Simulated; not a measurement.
# CrAgO2: further runs on the relaxed cell, part 4 of 4

The task, for CrAgO2: repeat the electronic structure at other levels of theory.

DFT PBE, scalar-relativistic, plane waves, PAW. The steps go on from the part before. Steps at another level of theory say so in their titles or inputs.

### Step 10. Level of theory: PBEsol

Contents of input.yaml:

```yaml
crystal:
  lattice:
    - [1.5084107389, 0.8708813462, 6.2350068793]
    - [-1.5084107389, 0.8708813462, 6.2350068793]
    - [0.0, -1.7417626923, 6.2350068793]
  atoms:
    - { symbol: Cr, position: [0.5, 0.5, 0.5], spin: 2.64 }
    - { symbol: Ag, position: [0.0, 0.0, 0.0] }
    - { symbol: O, position: [0.1137856655, 0.1137856655, 0.1137856655] }
    - { symbol: O, position: [0.8862143345, 0.8862143345, 0.8862143345] }
basis:
  ecutwfc: 420
kpoints:
  mp_grid: { grid: [12, 12, 12] }
  band_path:
    path:
      - [[0.0, 0.0, 0.0], [0.5, 0.5, 0.5], [0.82032706, 0.17967294, 0.5]]
      - [[0.5, -0.17967294, 0.17967294], [0.5, 0.0, 0.0], [0.0, 0.0, 0.0], [0.33983647, -0.33983647, 0.0]]
      - [[0.66016353, 0.0, 0.33983647], [0.5, 0.0, 0.5], [0.0, 0.0, 0.0]]
    npoints: 14
hamiltonian:
  xc: pbesol
scf:
  occupations: { method: gaussian, width: 0.02 }
  n_extra_bands: 10
output:
  forces: true
  stress: true
  eigenvalues: true
  populations: true
  dos: { projected: true, de: 0.02, nscf_kmesh: { grid: [18, 18, 18] } }
  bader: true
magnetization:
  spin_polarized: true
```

The run is started by

```sh
> dft run input.yaml --threads 1 --pin off --max-ram 2560MiB --backend cpu --events-out ev --progress --plain --runs-dir out
```

Output:

```text
Warning: RAYON_NUM_THREADS=1 ignored (pool sized by the plan → 1); use --threads N
basis.fft_grid_basis auto: the FFT boxes are laid along the combinations [[1, 0, -1], [0, 1, -1], [0, 0, 1]] of the cell's own vectors, 3.017, 3.017 and 6.474 Å long. The dense box has 24×24×45 points. Along the cell's own vectors, as sized, it would have 45×45×45, 3.52 times as many. Of the 12 symmetry operations that the crystal satisfies within crystal.symmetry.tolerance (time reversal apart; of a slab, those that keep its plane) the dense box along the cell's own vectors carries 12, and the one as laid loses 8 of those. basis.fft_grid_basis: typed keeps the cell's own vectors: state it where this run's energies or levels are differenced outside the engine with another run's, or held beside a run that keeps those vectors.
scf.n_extra_bands = 10 over 23 filled bands (N_el = 45.0): the run solves 33 bands
Engine: dft, x86_64-unknown-linux-gnu
Pseudopotentials: kind: paw
Pseudopotential: Cr, paw, valence charge 14, recommended cutoff 420 eV (normal), Cr.paw
Pseudopotential: Ag, paw, valence charge 19, recommended cutoff 420 eV (normal), Ag.paw
Pseudopotential: O, paw, valence charge 6, recommended cutoff 420 eV (normal), O.paw
Functional definition: PBEsol
  exchange = pbesol_x
  correlation = pbesol_c
Crystal: 4 atoms, lattice volume = 49.144 Å³
Basis set: ecut = 420 eV, 927 PW (Γ), FFT grids on a1−a3, a2−a3, a3, exchange–correlation on 48×48×90 points (8 copies of the dense FFT grid, shifted against one another)
Bands: 33, of which v1, the nominal top of the filled ones, is band 23 counted from 1 (22 counted from 0)
Symmetry: 12 space group operations
Space group: R-3m (ITA 166), of the structure as read, at distance tolerance 3.7e-5 Å
Magnetic group: BNS 166.97 (UNI 1327), of the structure as read, at distance tolerance 3.7e-5 Å
k-points: 189 of 1728
Non-local potential: Cr, projectors of the file, l = 0: 3, l = 1: 2, l = 2: 3, l = 3: 1
Non-local potential: Ag, projectors of the file, l = 0: 3, l = 1: 2, l = 2: 2, l = 3: 1
Non-local potential: O, projectors of the file, l = 0: 2, l = 1: 2, l = 2: 1
PAW form: soft (Blöchl's): semilocal exchange-correlation on the pseudo side does not see the compensation charge
PAW frozen core: Cr, regenerated for the run's functional, and the local potential with it (the file was generated under x = pbe(κ = 0.804, μ = 0.2195149727645171), c = pbe(β = 0.06672455060314922))
PAW frozen core: Ag, regenerated for the run's functional, and the local potential with it (the file was generated under x = pbe(κ = 0.804, μ = 0.2195149727645171), c = pbe(β = 0.06672455060314922))
PAW frozen core: O, regenerated for the run's functional, and the local potential with it (the file was generated under x = pbe(κ = 0.804, μ = 0.2195149727645171), c = pbe(β = 0.06672455060314922))
PAW one-centre angular grid: Cr, 590 points (default); XC on 64 Gauss nodes
PAW one-centre angular grid: Ag, 590 points (default); XC on 64 Gauss nodes
PAW one-centre angular grid: O, 110 points (default); XC on 64 Gauss nodes
Initial density: superposition of atomic densities (chi_scale 0.1, normalization cell, long waves kept (reshape's long-wave potential 0.60 eV rms))
Starting moments: Σ|m| = 2.64 μB on 1 of 4 sites
Initial wavefunctions: pseudopotential atomic-orbital guess
Functional: x = pbesol(κ = 0.804, μ = 0.12345679012345678), c = pbesol(β = 0.046)
SCF iter   1: F=—  HF=-11993.913593 eV  |F-HF|=—  |Δ(HF+E_count)|=         —  Δρ=4.61e-2 (↑4.30e-2 ↓4.61e-2)  dr2=4.63e0  dr2_m=2.15e-1  M=2.579 μB ∫|m|=2.691 μB  β_m=0.30  ethr=3.10e-3  ⟨swp⟩=5.0  Hψ=46286  notcnv=0
Mixer restart at iter 1: flushing history
preconditioner: auto → Kerker (q_TF=auto, 2.689 Å⁻¹)  [metal: Δε(μ)=0.004 eV  Ē_g=13.617 eV  σ=0.020 eV  W_gap=0.10  n_scr=16 (ndim 8)  ℏωp=28.5 eV  f_vac=0.000  D(μ)=3.81/eV (n_scr^D=42)]
spin=Collinear: Kerker preconditioning applied to the charge; magnetization (m = ρ↑ − ρ↓) channel mixes plain (no charge-response kernel on spin).
SCF iter   2: F=—  HF=-11993.605083 eV  |F-HF|=—  |Δ(HF+E_count)|=   3.09e-1  Δρ=3.69e-2 (↑3.23e-2 ↓3.69e-2)  dr2=1.52e0  dr2_m=3.29e-1  M=2.924 μB ∫|m|=3.006 μB  β_m=0.56  ethr=3.10e-3  ⟨swp⟩=2.0  Hψ=17966  notcnv=0  defer=1700
SCF iter   3: F=—  HF=-11993.401531 eV  |F-HF|=—  |Δ(HF+E_count)|=   2.04e-1  Δρ=9.84e-3 (↑8.54e-3 ↓9.84e-3)  dr2=4.62e-1  dr2_m=9.72e-3  M=2.983 μB ∫|m|=3.072 μB  β_m=0.59  ethr=3.10e-3  ⟨swp⟩=2.0  Hψ=16149  notcnv=0  defer=1710
SCF iter   4: F=—  HF=-11993.332676 eV  |F-HF|=—  |Δ(HF+E_count)|=   6.89e-2  Δρ=5.24e-3 (↑4.74e-3 ↓5.24e-3)  dr2=1.31e-1  dr2_m=4.82e-3  M=3.000 μB ∫|m|=3.097 μB  β_m=0.72  ethr=1.03e-3  ⟨swp⟩=2.0  Hψ=17509  notcnv=0  defer=1713
SCF iter   5: F=—  HF=-11993.322124 eV  |F-HF|=—  |Δ(HF+E_count)|=   1.06e-2  Δρ=3.69e-3 (↑3.69e-3 ↓2.86e-3)  dr2=4.52e-2  dr2_m=2.58e-3  M=3.000 μB ∫|m|=3.093 μB  β_m=0.76  ethr=2.92e-4  ⟨swp⟩=2.0  Hψ=15007  notcnv=0  defer=1751
SCF iter   6: F=—  HF=-11993.311237 eV  |F-HF|=—  |Δ(HF+E_count)|=   1.09e-2  Δρ=9.96e-4 (↑8.45e-4 ↓9.96e-4)  dr2=3.11e-3  dr2_m=9.74e-5  M=3.000 μB ∫|m|=3.093 μB  β_m=0.88  ethr=1.01e-4  ⟨swp⟩=2.0  Hψ=15931  notcnv=0  defer=1744
SCF iter   7: F=—  HF=-11993.310524 eV  |F-HF|=—  |Δ(HF+E_count)|=   7.13e-4  Δρ=7.78e-4 (↑7.78e-4 ↓4.32e-4)  dr2=6.45e-4  dr2_m=1.76e-5  M=3.000 μB ∫|m|=3.092 μB  β_m=0.94  ethr=6.92e-6  ⟨swp⟩=2.4  Hψ=20047  notcnv=0  defer=1754
SCF iter   8: F=—  HF=-11993.310587 eV  |F-HF|=—  |Δ(HF+E_count)|=   6.34e-5  Δρ=3.33e-4 (↑3.33e-4 ↓1.52e-4)  dr2=8.57e-5  dr2_m=1.87e-5  M=3.000 μB ∫|m|=3.092 μB  β_m=0.88  ethr=1.43e-6  ⟨swp⟩=2.9  Hψ=19962  notcnv=0  defer=1759
SCF iter   9: F=—  HF=-11993.310702 eV  |F-HF|=—  |Δ(HF+E_count)|=   1.15e-4  Δρ=9.05e-5 (↑9.05e-5 ↓8.17e-5)  dr2=8.26e-6  dr2_m=2.23e-6  M=3.000 μB ∫|m|=3.092 μB  β_m=0.88  ethr=1.90e-7  ⟨swp⟩=2.2  Hψ=20111  notcnv=0  defer=1759
SCF iter  10: F=—  HF=-11993.310701 eV  |F-HF|=—  |Δ(HF+E_count)|=   6.40e-7  Δρ=1.35e-5 (↑1.34e-5 ↓1.35e-5)  dr2=4.03e-7  dr2_m=4.36e-9  M=3.000 μB ∫|m|=3.092 μB  β_m=0.94  ethr=1.84e-8  ⟨swp⟩=2.6  Hψ=17316  notcnv=0  defer=1759
SCF iter  11: F=—  HF=-11993.310701 eV  |F-HF|=—  |Δ(HF+E_count)|=   9.49e-8  Δρ=7.07e-6 (↑7.07e-6 ↓6.42e-6)  dr2=9.91e-8  dr2_m=1.91e-9  M=3.000 μB ∫|m|=3.092 μB  β_m=0.94  ethr=8.96e-10  ⟨swp⟩=2.1  Hψ=16506  notcnv=0  defer=1759
SCF iter  12: F=-11993.310701 eV  HF=-11993.310701 eV  |F-HF|=8.99e-9  |Δ(HF+E_count)|=   5.73e-9  Δρ=3.50e-6 (↑3.50e-6 ↓2.38e-6)  dr2=1.42e-8  dr2_m=3.60e-10  M=3.000 μB ∫|m|=3.092 μB  ethr=2.20e-10  ⟨swp⟩=7.4  Hψ=53508  notcnv=0
SCF 1 converged in 12 iterations: F = -11993.310701 eV  dr2 = 1.42e-8
NSCF: frozen V_eff on 101 k-points
NSCF: frozen V_eff on 580 k-points
SCF converged after 12 iterations
Magnetization: 3.0000 μB (24.0000 up, 21.0000 down)
Absolute magnetization: 3.0939 μB (∫|ρ↑−ρ↓|, with the PAW one-centre terms)
Spin contamination: 0.0237 ħ² per cell (⟨S²⟩ above its minimum at these occupations)
Per-site moments (μB) at R_I (Å): [(2.396654640696818, 0.8262505408659375), (0.019443846201761837, 0.8779498288583081), (-0.0036662671522786567, 0.8262505408659375), (-0.0036662671522789485, 0.8262505408659375)]
Free energy (F): -11993.310701 eV
Harris-Foulkes:  -11993.310701 eV  (|F-HF|=8.99e-9)
Internal energy: -11993.310701 eV  (E = F + TS)
E sigma→0 (E₀):  -11993.310701 eV
Fermi energy:    12.455170 eV
--- Per-component energies (eV) ---
  E_band       = -534.360004
  E_kinetic    = 1213.541509
  E_local      = -4706.226226  (includes V_loc(G=0)·N_el)
  E_nonlocal   = 262.799462
  E_hartree    = 2005.747053
  E_xc         = -464.559464
  E_vxc        = -594.371234  (∫ρ·V_xc dr)
  E_paw        = -5307.433314  (= ΣΔE_a)
  E_vpaw       = -721.603696  (= ΣTr[D̂ρ^β])
  E_aug_tail   = 0.005408  (compensation charges beyond the density's cutoff)
  E_ewald      = -4997.738443
  E_core_change = 0.553314  (= ΣΔE_core)
  E_smearing   = -0.000000  (= −TS)
  E_closure    = 0.000000  (closes the sum)
  Σ components = -11993.310701   (vs F -11993.310701, Δ=0.00e0)
--- Forces (eV/Å), atoms counted from 1 ---
  atom   1  Cr     0.00000000     0.00000000    -0.00000000
  atom   2  Ag    -0.00000000     0.00000000    -0.00000000
  atom   3  O      0.00000000     0.00000000     0.10955301
  atom   4  O     -0.00000000    -0.00000000    -0.10955301
  max |Σ_I F_I| component: 9.25e-18 eV/Å
--- Stress (GPa, compression-positive) ---
       -6.849065       0.000000       0.000000
        0.000000      -6.849065      -0.000000
        0.000000      -0.000000      -8.019453
  P = ⅓ Tr σ = -7.2392 GPa (-72.392 kbar)
--- Band table (eV; the first three rows and the last of 378) ---
  k-point 0 ↑: bands = ["-79.3816", "-60.3740", "-42.9224", "-42.8448", "-42.8448", "-31.8318", "-31.7724", "-31.7724", "-7.5157", "-5.9673", "4.4695", "6.5927", "6.5927", "6.6175", "7.9813", "7.9813", "8.5289", "8.8969", "8.8969", "9.7223", "9.7223", "11.1975", "11.1975", "11.3296", "13.4381", "15.1825", "15.1825", "17.5872", "19.9941", "22.8061", "27.9409", "28.7423", "28.7423"]
  k-point 1 ↑: bands = ["-79.3812", "-60.3728", "-42.9219", "-42.8498", "-42.8461", "-31.8299", "-31.7835", "-31.7749", "-7.4476", "-5.9781", "4.5544", "6.4149", "6.6400", "6.7411", "7.9370", "8.0590", "8.6885", "8.8597", "8.8749", "9.3334", "9.5447", "11.3141", "11.3719", "11.3749", "13.5358", "14.9550", "15.1395", "17.9043", "20.1970", "23.0946", "27.3621", "27.9589", "28.9373"]
  k-point 2 ↑: bands = ["-79.3801", "-60.3697", "-42.9204", "-42.8635", "-42.8496", "-31.8247", "-31.8136", "-31.7815", "-7.2570", "-6.0089", "4.7872", "6.0858", "6.7694", "7.0323", "7.8380", "8.2754", "8.3962", "8.7438", "8.7544", "9.1571", "9.2754", "11.4512", "11.5107", "11.6824", "13.6920", "14.5749", "15.0418", "18.6197", "20.7548", "23.8588", "25.5101", "26.5891", "28.3604"]
  k-point 188 ↓: bands = ["-79.3684", "-57.4421", "-42.9041", "-42.8327", "-42.8327", "-28.9225", "-28.9225", "-28.8919", "-7.3281", "-6.0734", "5.9954", "6.5945", "6.8145", "7.2843", "7.2843", "8.0076", "8.0076", "8.3369", "8.3369", "10.2861", "10.2861", "14.1653", "14.1653", "14.2339", "15.0180", "16.4852", "16.4852", "16.7117", "20.9338", "23.5728", "28.2953", "29.6736", "29.6736"]
--- Löwdin populations: 4 sites ---
  site symbol       q [e]    m [muB]
     0     Cr     12.8109     2.8457
     1     Ag     18.4871     0.0859
     2      O      6.7542     0.0082
     3      O      6.7542     0.0082
  spilling = 0.004300 (of n_electrons = 45.000000)
--- Bader charges: 4 sites ---
  site symbol  charge [e]  shift [e]    m [muB]
     0     Cr      1.7330     0.0011     2.7812
     1     Ag      0.4584     0.0007     0.0783
     2      O     -1.0957     0.0002     0.0702
     3      O     -1.0957     0.0002     0.0702
  estimated error of the sums over rays = 3.8e-4 e
```

It took 2.6 min on 1 thread of Intel Xeon Platinum 8259CL at 2.50GHz (Skylake/Cascade Lake), shared host; peak memory 1 GiB.

By site:

| atom | moment in the atom's sphere (μB) | Löwdin electrons | Bader charge (e) | Bader volume (Å³) |
| --- | --- | --- | --- | --- |
| Cr1 | 2.40 | 12.81 | +1.73 | 8.1 |
| Ag2 | 0.02 | 18.49 | +0.46 | 18.6 |
| O3 | 0.00 | 6.75 | -1.10 | 11.2 |
| O4 | 0.00 | 6.75 | -1.10 | 11.2 |

The Löwdin counts miss 0.19 of the 45 electrons, which the atomic orbitals do not span, so they are no charges.

bands.tsv at the labelled points (eV, zero at the valence-band top; the bands nearest the gap):

```tsv
point	band 21 dn	band 22 up	band 23 up	band 24 up	band 22 dn	band 25 up	band 23 dn	band 26 up
Γ	-2.59	-1.13	-1.13	-1.00	0.27	1.11	1.85	2.86
T	-2.04	-1.14	-1.14	-0.05	1.84	1.85	1.84	2.75
H2	-1.60	-1.01	-0.22	-0.01	2.03	2.19	2.65	2.20
H0	-1.60	-1.01	-0.22	-0.01	2.03	2.19	2.65	2.20
L	-1.33	-1.15	-0.50	-0.31	1.16	1.98	2.44	2.32
Γ	-2.59	-1.13	-1.13	-1.00	0.27	1.11	1.85	2.86
S0	-1.60	-1.01	-0.21	-0.02	2.03	2.19	2.65	2.19
S2	-1.60	-1.01	-0.21	-0.02	2.03	2.19	2.65	2.19
F	-1.66	-0.70	-0.50	-0.22	1.76	2.06	2.16	2.14
Γ	-2.59	-1.13	-1.13	-1.00	0.27	1.11	1.85	2.86
```

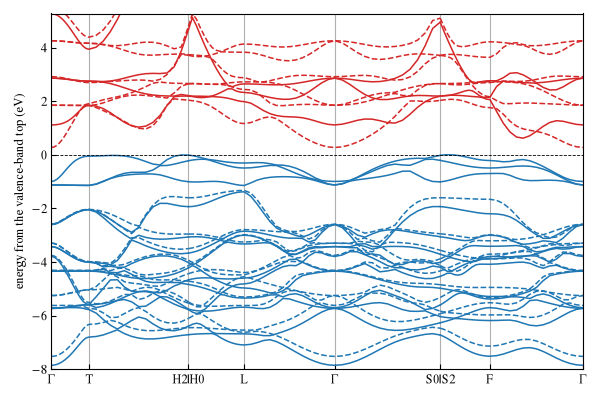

Bands along the path; filled bands blue, empty bands red. Spin down is dashed. Deeper bands lie below the window drawn.

Counts of states by energy window (eV from the valence-band top), total and by projection:

```csv
from,to,total,Cr 3d,Ag 4d,O 2p
-7,-6,2.93,0.36,0.55,1.87
-6,-5,4.83,0.55,1.74,2.23
-5,-4,5.21,0.38,2.60,2.07
-4,-3,5.54,0.27,3.43,1.68
-3,-2,2.07,0.14,0.81,1.00
-2,-1,0.89,0.18,0.41,0.23
-1,0,2.87,2.21,0.06,0.41
0,1,0.33,0.10,0.04,0.05
1,2,1.75,0.80,0.10,0.24
2,3,4.47,3.12,0.05,0.78
3,4,1.47,0.85,0.02,0.27
4,5,1.02,0.58,0.01,0.24
5,6,0.35,0.01,0.00,0.03
```

A further 21 or so states lie below the table's range.

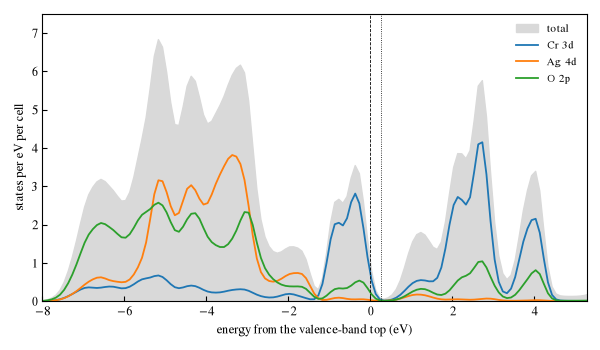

Total and projected density of states, smoothed over about 0.40 eV. The dotted line marks the lowest empty level found on the path.

### Step 11. Comparison of the levels of theory

| level | gap (eV) | pressure (GPa) | largest moment (μB) | CPU time | against the first |
| --- | --- | --- | --- | --- | --- |
| PBE | 0.39 | 0.0 | 2.40 | 2 min | × 1 |
| r2SCAN | 1.16 | -3.9 | 2.46 | 4.3 min | × 2.2 |
| PBE+U | 1.47 | 2.6 | 2.50 | 3.3 min | × 1.6 |
| PBEsol | 0.27 | -7.2 | 2.40 | 2.6 min | × 1.3 |

All at the geometry relaxed with the first.

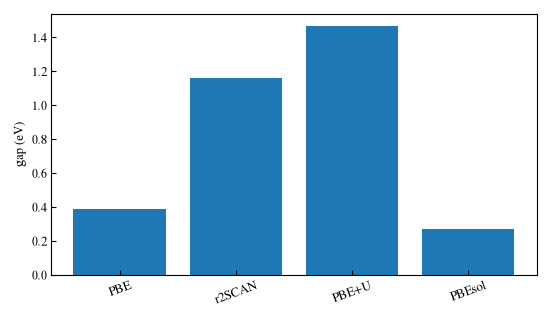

The gap at each level.

### Step 12. Summary of results

This closing draws on all 4 parts.

| quantity | value |
| --- | --- |
| gap (r2SCAN) | 1.16 eV, indirect on the path |
| Bader charges (r2SCAN) | Cr +1.84, Ag +0.51, O -1.18 e |
| gap over the zone (r2SCAN) | 1.16 eV, indirect |
| valence top, conduction bottom (fractional k) (r2SCAN) | (0.000, 0.380, -0.380), (0.000, 0.000, 0.000) |
| hole masses (r2SCAN) | 2.43 to 9.62 m0 along the directions sampled |
| electron masses (r2SCAN) | 0.26 to 1.45 m0 along the directions sampled |
| gap (PBE+U) | 1.47 eV, indirect on the path |
| Bader charges (PBE+U) | Cr +1.81, Ag +0.48, O -1.15 e |
| gap (PBEsol) | 0.27 eV, indirect on the path |
| Bader charges (PBEsol) | Cr +1.73, Ag +0.46, O -1.10 e |
| step 3, run with occupations.method fermi_dirac, occupations.width 0.3, n_extra_bands 0 (against step 2) | refused |
| step 8, run with mp_grid.grid [1, 1, 1] (against step 7) | converged, 22 SCF cycles; not a sound result |

What this shows: The gap runs from 0.27 eV with PBEsol to 1.47 eV with PBE+U. At this fixed cell PBEsol gives -7.2 GPa, so it would relax to a smaller volume. r2SCAN cost 2.2 times the CPU time of PBE on a shared host. Other magnetic orders or occupations could lie lower; they were not searched in full.
